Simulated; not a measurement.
# The band structure of HfS₂

HfS₂ (space group P3̄m1, No. 164); a = 3.640 Å and c = 6.056 Å. The bands below were calculated with the PBE functional (a plane-wave cutoff of 294 eV and 9 × 9 × 6 k-points). Dots are the computed points. Zero is the top of the valence band.

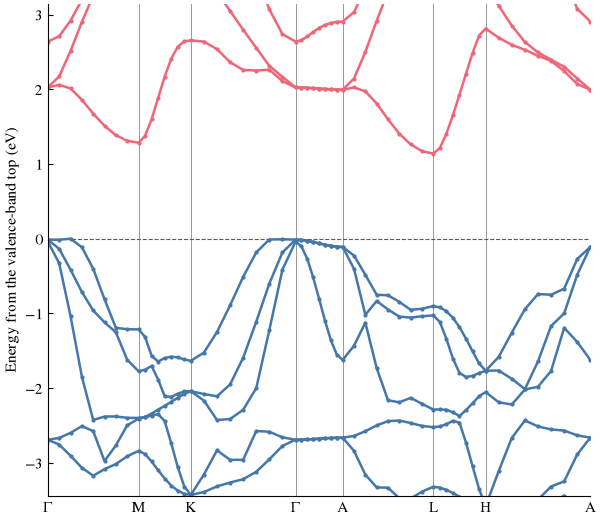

Along this path the valence-band top lies between Γ and M (about 25 % of the way from Γ) and the conduction-band bottom at L. The gap between them is 1.14 eV and indirect; the smallest vertical gap is 1.97 eV, between Γ and M (about 38 % of the way from Γ). Another maximum, between Γ and K (about 13 % of the way from Γ), lies only 7 meV lower. Gaps from PBE tend to fall short of measured ones, often by a third or more. Spin–orbit coupling is left out; with Hf in the crystal it would split and shift some of these bands, gaps included.

| point | highest filled (eV) | lowest empty (eV) | difference (eV) |
| --- | --- | --- | --- |
| Γ | −0.01 | 2.02 | 2.04 |
| M | −1.21 | 1.28 | 2.50 |
| K | −1.64 | 2.65 | 4.29 |
| A | −0.11 | 1.99 | 2.10 |
| L | −0.90 | 1.14 | 2.04 |
| H | −1.77 | 2.81 | 4.58 |

Measured cost of the runs behind these results (PBE, HfS2, 3 atoms, k-mesh 9×9×6, cutoff 294 eV), all on 4 threads of Intel Xeon 6975P-C (Granite Rapids), shared host:

| run | dense mesh | wall time |
| --- | --- | --- |
| SCF | – | 0.65 s |
| SCF, dense-mesh levels and bands, from a saved state | 18×18×8 | 1.9 s |
